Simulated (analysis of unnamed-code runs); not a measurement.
# Configuration-coordinate diagram: V_S(1) in Li₉S₃N

An S vacancy (V_S(1)) in Li₉S₃N (Pm3̄m), charge +1, in a supercell of 156 atoms. The excited state was held by fixing the occupations (ΔSCF, PBEsol). Points are runs on the straight line between the two relaxed structures, lines harmonic fits. The two panels have one scale, with a break between them.

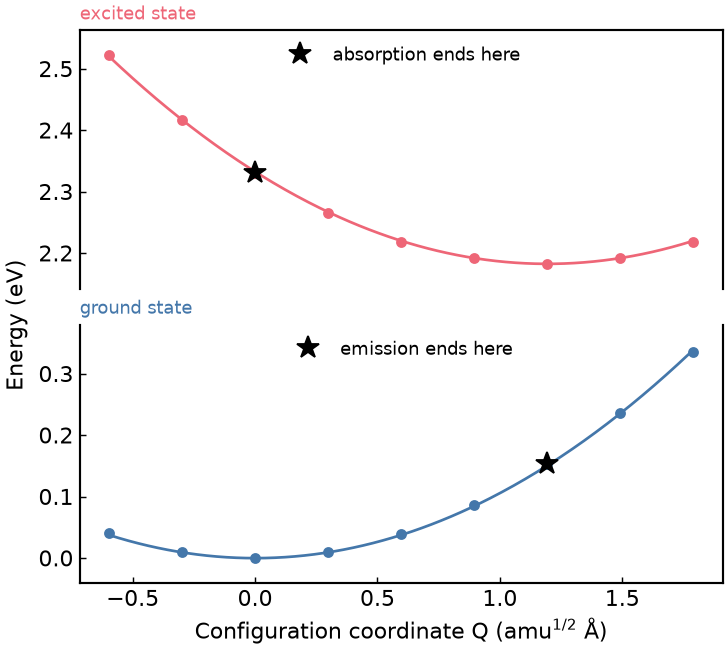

The two minima lie 1.19 amu¹ᐟ² Å apart, and the upper one is 2.18 eV higher. Absorption, straight up from the ground state's minimum, takes 2.33 eV and emission gives back 2.03 eV, so the Stokes shift is 0.30 eV. The zero-phonon line between the minima is at 2.18 eV. The curvatures amount to vibrations of 30 meV below and 30 meV above; with the relaxation energies of 0.15 and 0.15 eV this gives Huang–Rhys factors of 5.1 and 5.0. Whether Li₉S₃N takes this structure at room conditions isn't tested here. One effective coordinate stands for all vibrations here.

Values given without a source come from calculations.

Measured cost of this study's runs, whether or not they are used above, all on 4 threads of Intel Xeon Platinum 8488C (Sapphire Rapids), shared host:

| run | level | formula | atoms | charge | k-mesh | cutoff | runs | wall time |
| --- | --- | --- | --- | --- | --- | --- | --- | --- |
| relaxation of atoms | PBEsol, spin-polarised | Li108S35N12 | 155 | +1 | 1×1×1 | 420 eV | 1 | 1.7 min |
| write-host-input (post-processing) | PBEsol | Li9S3N | 13 | 0 | – | – | 2 | 0.4 to 0.43 s each |
| relaxation of atoms | PBEsol | Li9S3N | 78 | 0 | 1×2×1 | 420 eV | 1 | 12 s |
| SCF and fields at the nuclei, from a saved state | PBEsol, spin-polarised | Li108S35N12 | 155 | +1 | 1×1×1 | 420 eV | 1 | 38 s |
| SCF, from a saved state | PBEsol | Li108S35N12 | 155 | 0 | 1×1×1 | 420 eV | 1 | 18 s |
| SCF | PBEsol | Li9S3N | 78 | 0 | 1×2×1 | 420 eV | 1 | 8.5 s |
| SCF and bands | PBEsol | Li9S3N | 13 | 0 | 5×5×5 | 420 eV | 1 | 2.6 s |
| place-levels (post-processing) | PBEsol | Li108S35N12 | 155 | 0 | – | – | 1 | 0.25 s |
| SCF, from a saved state | PBEsol, spin-polarised | Li108S35N12 | 155 | +1 | 1×1×1 | 420 eV | 20 | 11 to 95 s each |
| relaxation of atoms, from a saved state | PBEsol, spin-polarised | Li108S35N12 | 155 | +1 | 1×1×1 | 420 eV | 1 | 2 min |

Each time is that of one step. Some steps read the files of earlier runs, which need not all be listed here.
